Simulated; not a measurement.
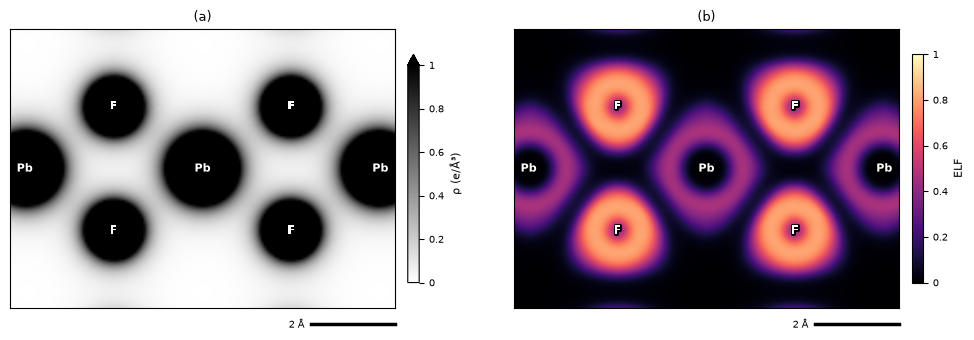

Figure. PbF₂. (a) valence charge density (pseudo); (b) electron localisation function on the (100) plane of the conventional cell.

Space group Immm; computed pressure about 3 GPa in this cell.

Method: Kohn-Sham DFT of a periodic cell, PBE, built-in PAW.

The density is the valence pseudo-density of a PAW calculation; it isn't the true density close to the nuclei.

```
Pb F
1.0
     2.93402   -2.93402    0.00000
     2.99330    2.99330    0.00000
     0.00000    0.00000    5.92732
Pb F
2 4
Direct
  0.00000 0.00000 0.00000
  0.50000 0.50000 0.50000
  0.50000 0.00000 0.25000
  0.00000 0.50000 0.75000
  0.00000 0.50000 0.25000
  0.50000 0.00000 0.75000
```

What do the fields say about this system?

The section cuts through Pb and F sites. Between the atoms the lowest density in this plane is 0.003 e/Å³.

Does the calculation give a band gap?

It is gapped, with a Kohn–Sham gap of 4.4 eV on the k-point mesh, an upper bound to the gap of this method.

Time and hardware: the PBE single point behind this (3 atoms in its input) took 0.77 s of wall time on 2 threads of AMD EPYC 9R45 (Zen 5), with a peak memory of 0.42 GiB. The host was shared, and the program was a development build.
